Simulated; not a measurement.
## Molecular dynamics, with input and output: C$_{2}$H$_{3}$F$_{2}$O (part 1 of 2)

The run: molecular dynamics of C$_{2}$H$_{3}$F$_{2}$O, multiplicity 2, SMILES F[CH]OCF. Method and program: UKS r2SCAN/def2-SVP.

The geometry comes from this level: PBE0-D4/def2-TZVP.

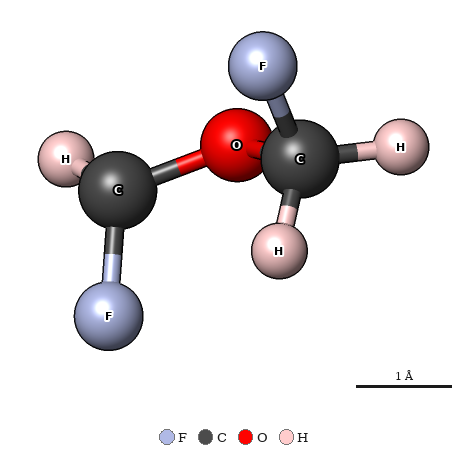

Figure 1. The starting structure (ball-and-stick view, seen at a tilt). Bond lengths as drawn: C–F 1.34 to 1.36 Å, C–H 1.09 Å and C–O 1.35 to 1.39 Å.

**Input file**
```yaml
crystal:
  periodic: [false, false, false]
  atoms:
    - {symbol: F, position_ang: [0.674971, -0.254295, 1.788287]}
    - {symbol: C, position_ang: [0.152123, 0.741663, 1.053547]}
    - {symbol: O, position_ang: [-0.660970, 0.325183, 0.064281]}
    - {symbol: C, position_ang: [-0.089158, -0.490550, -0.909305]}
    - {symbol: F, position_ang: [0.591158, 0.270115, -1.815650]}
    - {symbol: H, position_ang: [-0.273158, 1.539984, 1.654174]}
    - {symbol: H, position_ang: [0.612085, -1.203944, -0.470628]}
    - {symbol: H, position_ang: [-0.914852, -0.985353, -1.420507]}
basis:
  gaussian: {orbitals: def2-SVP}
magnetization: {spin_polarized: true, initial_magnetization: 1}
hamiltonian: {xc: {name: r2SCAN}}
md: {timestep: 1 fs, n_steps: 50, ensemble: nve, temperature: 300, initial_velocities: maxwell_boltzmann, seed: 204}
```

Run on 4 threads of Arm Neoverse V2, 23 GiB of memory available, shared host.

Run as:
```bash
dft run in.yaml --threads 4 --pin off --events-out ev --progress --plain --max-ram 10444MiB
```

**Output**
```
Functional definition: r2SCAN
  name "r2SCAN"
  cite "Furness, Kaplan, Ning, Perdew & Sun, J. Phys. Chem. Lett. 11, 8208 (2020) doi:10.1021/acs.jpclett.0c02405"
  cite "Furness, Kaplan, Ning, Perdew & Sun, J. Phys. Chem. Lett. 11, 9248 (2020) doi:10.1021/acs.jpclett.0c03077"
  parent r2scan
  parameter k0 = 0.174
  parameter k1 = 0.065
  parameter a1 = 4.9479
  exchange = r2scan_x(k0 = k0, k1 = k1, a1 = a1)
  correlation = r2scan_c
929 factors; their error is unknown
mean field evaluation 1: about -9587.3298 eV, gradient 2.5e1 eV
mean field evaluation 2: about -9586.3975 eV, gradient 3.0e1 eV
mean field evaluation 4: about -9589.5611 eV, gradient 1.7e0 eV
mean field evaluation 8: about -9589.5226 eV, gradient 1.4e-1 eV
mean field evaluation 16: about -9589.5226 eV, gradient 6.0e-5 eV
mean field -9589.52264637 eV, -352.4084572421 hartree, gradient 6.0e-5 eV, S^2 0.753335; 0 other end points of the search recorded, 0 dependent functions left out
the calculation of the forces begins
reference -9589.52265380 eV, -352.4084575153 hartree; 21, 20 occupied and 64, 65 virtual orbitals, 929 factors
md step     0: t =     0.00 fs  T =   300.0 K  F+E_penalty+E_count = -9589.52264637 eV  E_kin = 0.232668 eV  conserved = -9589.28997837 eV  (30 SCF iters)
these checks for a lower state are left out or cut short: starts, cluster_reference, orbital_swaps, neighbouring_geometries, increment
929 factors; their error is unknown
mean field -9589.51509833 eV, -352.4081798568 hartree, gradient 1.6e-5 eV, S^2 0.753303; 0 other end points of the search recorded, 0 dependent functions left out
the calculation of the forces begins
reference -9589.51510577 eV, -352.4081801304 hartree; 21, 20 occupied and 64, 65 virtual orbitals, 929 factors
md step     1: t =     1.00 fs  T =   290.1 K  F+E_penalty+E_count = -9589.51509833 eV  E_kin = 0.224986 eV  conserved = -9589.29011186 eV  (34 SCF iters)
[... from here on the SCF iterations and repeated set-up lines of each step are left out, up to the last step ...]
md step     2: t =     2.00 fs  T =   251.8 K  F+E_penalty+E_count = -9589.48496958 eV  E_kin = 0.195252 eV  conserved = -9589.28971728 eV  (34 SCF iters)
md step     3: t =     3.00 fs  T =   193.3 K  F+E_penalty+E_count = -9589.43882669 eV  E_kin = 0.149928 eV  conserved = -9589.28889848 eV  (34 SCF iters)
md step     4: t =     4.00 fs  T =   131.2 K  F+E_penalty+E_count = -9589.38974968 eV  E_kin = 0.101754 eV  conserved = -9589.28799536 eV  (34 SCF iters)
md step     5: t =     5.00 fs  T =    83.0 K  F+E_penalty+E_count = -9589.35184825 eV  E_kin = 0.064383 eV  conserved = -9589.28746484 eV  (34 SCF iters)
md step     6: t =     6.00 fs  T =    59.2 K  F+E_penalty+E_count = -9589.33343371 eV  E_kin = 0.045947 eV  conserved = -9589.28748718 eV  (35 SCF iters)
md step     7: t =     7.00 fs  T =    60.3 K  F+E_penalty+E_count = -9589.33456120 eV  E_kin = 0.046804 eV  conserved = -9589.28775726 eV  (35 SCF iters)
md step     8: t =     8.00 fs  T =    81.9 K  F+E_penalty+E_count = -9589.35145516 eV  E_kin = 0.063527 eV  conserved = -9589.28792832 eV  (35 SCF iters)
md step     9: t =     9.00 fs  T =   119.9 K  F+E_penalty+E_count = -9589.38119388 eV  E_kin = 0.092997 eV  conserved = -9589.28819727 eV  (35 SCF iters)
md step    10: t =    10.00 fs  T =   167.8 K  F+E_penalty+E_count = -9589.41899310 eV  E_kin = 0.130105 eV  conserved = -9589.28888825 eV  (34 SCF iters)
md step    11: t =    11.00 fs  T =   211.9 K  F+E_penalty+E_count = -9589.45403583 eV  E_kin = 0.164346 eV  conserved = -9589.28968937 eV  (35 SCF iters)
md step    12: t =    12.00 fs  T =   237.1 K  F+E_penalty+E_count = -9589.47394665 eV  E_kin = 0.183918 eV  conserved = -9589.29002865 eV  (34 SCF iters)
md step    13: t =    13.00 fs  T =   236.6 K  F+E_penalty+E_count = -9589.47324503 eV  E_kin = 0.183531 eV  conserved = -9589.28971403 eV  (35 SCF iters)
md step    14: t =    14.00 fs  T =   215.9 K  F+E_penalty+E_count = -9589.45647751 eV  E_kin = 0.167468 eV  conserved = -9589.28900976 eV  (34 SCF iters)
md step    15: t =    15.00 fs  T =   187.9 K  F+E_penalty+E_count = -9589.43415052 eV  E_kin = 0.145703 eV  conserved = -9589.28844764 eV  (34 SCF iters)
md step    16: t =    16.00 fs  T =   162.7 K  F+E_penalty+E_count = -9589.41461559 eV  E_kin = 0.126209 eV  conserved = -9589.28840623 eV  (36 SCF iters)
md step    17: t =    17.00 fs  T =   141.7 K  F+E_penalty+E_count = -9589.39857090 eV  E_kin = 0.109877 eV  conserved = -9589.28869342 eV  (31 SCF iters)
md step    18: t =    18.00 fs  T =   120.5 K  F+E_penalty+E_count = -9589.38214682 eV  E_kin = 0.093455 eV  conserved = -9589.28869160 eV  (33 SCF iters)
md step    19: t =    19.00 fs  T =   100.1 K  F+E_penalty+E_count = -9589.36580782 eV  E_kin = 0.077614 eV  conserved = -9589.28819378 eV  (36 SCF iters)
md step    20: t =    20.00 fs  T =    89.1 K  F+E_penalty+E_count = -9589.35690668 eV  E_kin = 0.069070 eV  conserved = -9589.28783660 eV  (35 SCF iters)
md step    21: t =    21.00 fs  T =    93.4 K  F+E_penalty+E_count = -9589.36056960 eV  E_kin = 0.072425 eV  conserved = -9589.28814502 eV  (34 SCF iters)
md step    22: t =    22.00 fs  T =   107.5 K  F+E_penalty+E_count = -9589.37218366 eV  E_kin = 0.083396 eV  conserved = -9589.28878739 eV  (35 SCF iters)
md step    23: t =    23.00 fs  T =   119.9 K  F+E_penalty+E_count = -9589.38208040 eV  E_kin = 0.092981 eV  conserved = -9589.28909967 eV  (35 SCF iters)
md step    24: t =    24.00 fs  T =   124.8 K  F+E_penalty+E_count = -9589.38555904 eV  E_kin = 0.096778 eV  conserved = -9589.28878130 eV  (35 SCF iters)
md step    25: t =    25.00 fs  T =   127.9 K  F+E_penalty+E_count = -9589.38739244 eV  E_kin = 0.099195 eV  conserved = -9589.28819723 eV  (35 SCF iters)
md step    26: t =    26.00 fs  T =   139.7 K  F+E_penalty+E_count = -9589.39632057 eV  E_kin = 0.108316 eV  conserved = -9589.28800503 eV  (35 SCF iters)
md step    27: t =    27.00 fs  T =   163.5 K  F+E_penalty+E_count = -9589.41522657 eV  E_kin = 0.126770 eV  conserved = -9589.28845665 eV  (35 SCF iters)
md step    28: t =    28.00 fs  T =   191.3 K  F+E_penalty+E_count = -9589.43744437 eV  E_kin = 0.148334 eV  conserved = -9589.28911077 eV  (35 SCF iters)
md step    29: t =    29.00 fs  T =   211.7 K  F+E_penalty+E_count = -9589.45346008 eV  E_kin = 0.164182 eV  conserved = -9589.28927787 eV  (36 SCF iters)
md step    30: t =    30.00 fs  T =   221.8 K  F+E_penalty+E_count = -9589.46093345 eV  E_kin = 0.172026 eV  conserved = -9589.28890772 eV  (35 SCF iters)
md step    31: t =    31.00 fs  T =   227.6 K  F+E_penalty+E_count = -9589.46521989 eV  E_kin = 0.176499 eV  conserved = -9589.28872047 eV  (35 SCF iters)
md step    32: t =    32.00 fs  T =   232.0 K  F+E_penalty+E_count = -9589.46908042 eV  E_kin = 0.179933 eV  conserved = -9589.28914712 eV  (35 SCF iters)
md step    33: t =    33.00 fs  T =   227.8 K  F+E_penalty+E_count = -9589.46640044 eV  E_kin = 0.176660 eV  conserved = -9589.28974067 eV  (36 SCF iters)
md step    34: t =    34.00 fs  T =   204.8 K  F+E_penalty+E_count = -9589.44862679 eV  E_kin = 0.158873 eV  conserved = -9589.28975395 eV  (35 SCF iters)
md step    35: t =    35.00 fs  T =   163.5 K  F+E_penalty+E_count = -9589.41581019 eV  E_kin = 0.126814 eV  conserved = -9589.28899591 eV  (31 SCF iters)
md step    36: t =    36.00 fs  T =   117.9 K  F+E_penalty+E_count = -9589.37945821 eV  E_kin = 0.091408 eV  conserved = -9589.28804997 eV  (35 SCF iters)
md step    37: t =    37.00 fs  T =    85.5 K  F+E_penalty+E_count = -9589.35395623 eV  E_kin = 0.066329 eV  conserved = -9589.28762721 eV  (35 SCF iters)
md step    38: t =    38.00 fs  T =    74.8 K  F+E_penalty+E_count = -9589.34591288 eV  E_kin = 0.058027 eV  conserved = -9589.28788602 eV  (35 SCF iters)
md step    39: t =    39.00 fs  T =    81.7 K  F+E_penalty+E_count = -9589.35172562 eV  E_kin = 0.063365 eV  conserved = -9589.28836048 eV  (34 SCF iters)
md step    40: t =    40.00 fs  T =    98.0 K  F+E_penalty+E_count = -9589.36452942 eV  E_kin = 0.076029 eV  conserved = -9589.28850070 eV  (35 SCF iters)
md step    41: t =    41.00 fs  T =   121.1 K  F+E_penalty+E_count = -9589.38224302 eV  E_kin = 0.093911 eV  conserved = -9589.28833164 eV  (35 SCF iters)
md step    42: t =    42.00 fs  T =   153.0 K  F+E_penalty+E_count = -9589.40708663 eV  E_kin = 0.118678 eV  conserved = -9589.28840878 eV  (34 SCF iters)
md step    43: t =    43.00 fs  T =   191.2 K  F+E_penalty+E_count = -9589.43737870 eV  E_kin = 0.148296 eV  conserved = -9589.28908264 eV  (34 SCF iters)
md step    44: t =    44.00 fs  T =   222.5 K  F+E_penalty+E_count = -9589.46252559 eV  E_kin = 0.172585 eV  conserved = -9589.28994101 eV  (34 SCF iters)
md step    45: t =    45.00 fs  T =   231.2 K  F+E_penalty+E_count = -9589.46943945 eV  E_kin = 0.179317 eV  conserved = -9589.29012275 eV  (34 SCF iters)
md step    46: t =    46.00 fs  T =   213.6 K  F+E_penalty+E_count = -9589.45507517 eV  E_kin = 0.165652 eV  conserved = -9589.28942358 eV  (34 SCF iters)
md step    47: t =    47.00 fs  T =   181.7 K  F+E_penalty+E_count = -9589.42948113 eV  E_kin = 0.140930 eV  conserved = -9589.28855097 eV  (34 SCF iters)
md step    48: t =    48.00 fs  T =   151.4 K  F+E_penalty+E_count = -9589.40561779 eV  E_kin = 0.117397 eV  conserved = -9589.28822075 eV  (35 SCF iters)
md step    49: t =    49.00 fs  T =   129.1 K  F+E_penalty+E_count = -9589.38860387 eV  E_kin = 0.100133 eV  conserved = -9589.28847107 eV  (34 SCF iters)
these checks for a lower state are left out or cut short: starts, cluster_reference, orbital_swaps, neighbouring_geometries, increment
929 factors; their error is unknown
mean field -9589.37498478 eV, -352.4030307789 hartree, gradient 1.5e-5 eV, S^2 0.753180; 0 other end points of the search recorded, 0 dependent functions left out
the calculation of the forces begins
reference -9589.37499223 eV, -352.4030310525 hartree; 21, 20 occupied and 64, 65 virtual orbitals, 929 factors
929 factors; their error is unknown
mean field evaluation 416: about -9589.3750 eV, gradient 1.8e-3 eV
mean field -9589.37498478 eV, -352.4030307789 hartree, gradient 1.5e-5 eV, S^2 0.753180; 1 other end points of the search recorded, 0 dependent functions left out
the calculation of the forces begins
reference -9589.37499223 eV, -352.4030310525 hartree; 21, 20 occupied and 64, 65 virtual orbitals, 929 factors
md step    50: t =    50.00 fs  T =   111.2 K  F+E_penalty+E_count = -9589.37498478 eV  E_kin = 0.086238 eV  conserved = -9589.28874652 eV  (31 SCF iters)
```

The run behind this (8 atoms in its input) took 1.9 min on 4 threads of Arm Neoverse V2. The machine was shared, so the time is rough. The program was a development build.
